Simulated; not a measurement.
# From density of states to photoemission: 1T-SnS₂ monolayer compressed by 1 %

1T-SnS₂ monolayer compressed by 1 %, with a = 3.603 Å in the plane. A PBEsol calculation by the program (a plane-wave cutoff of 420 eV and 12 × 12 × 1 k-points). Each shell's density of states is weighted with its atomic cross section and broadened (Gaussian of 0.6 eV, Lorentzian of 0.1 eV growing by 0.03 eV per eV of depth). Atoms further below the surface count less.

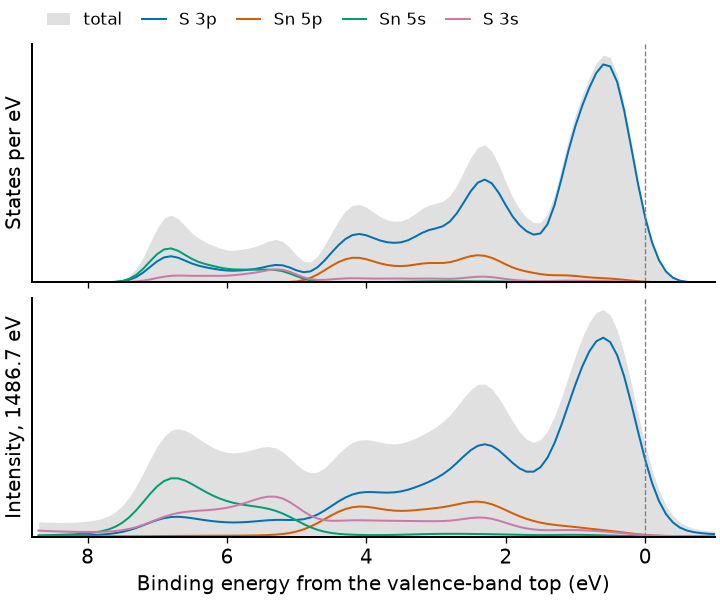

Of the filled states in the plot 75 % are S 3p, but they give 56 % of the intensity that these states yield at 1486.7 eV, since their cross section per electron is small. In the plot the spectrum peaks at 0.6 eV (S 3p, 87 %), 2.3 eV (S 3p, 60 %), 5.4 eV (a mix, S 3s first with 44 %) and 6.7 eV (Sn 5s, 54 %). Other strong lines lie outside the plot: S 3s at 11.3 eV and Sn 4d at 20.7 eV. Measured levels of such inner shells lie deeper. Spin–orbit coupling, left out here, splits the Sn 4d line.

The levels are Kohn–Sham ones, so measured peaks can lie elsewhere, and satellites and background are missing. Spin–orbit coupling is left out; with Sn it would split and shift some states.

The run (SCF, states at listed k-points and DOS, PBEsol, SnS2, 3 atoms, k-mesh 12×12×1, cutoff 420 eV) took 2.8 s on 4 threads of Intel Xeon Platinum 8375C at 2.90GHz (Ice Lake), shared host.
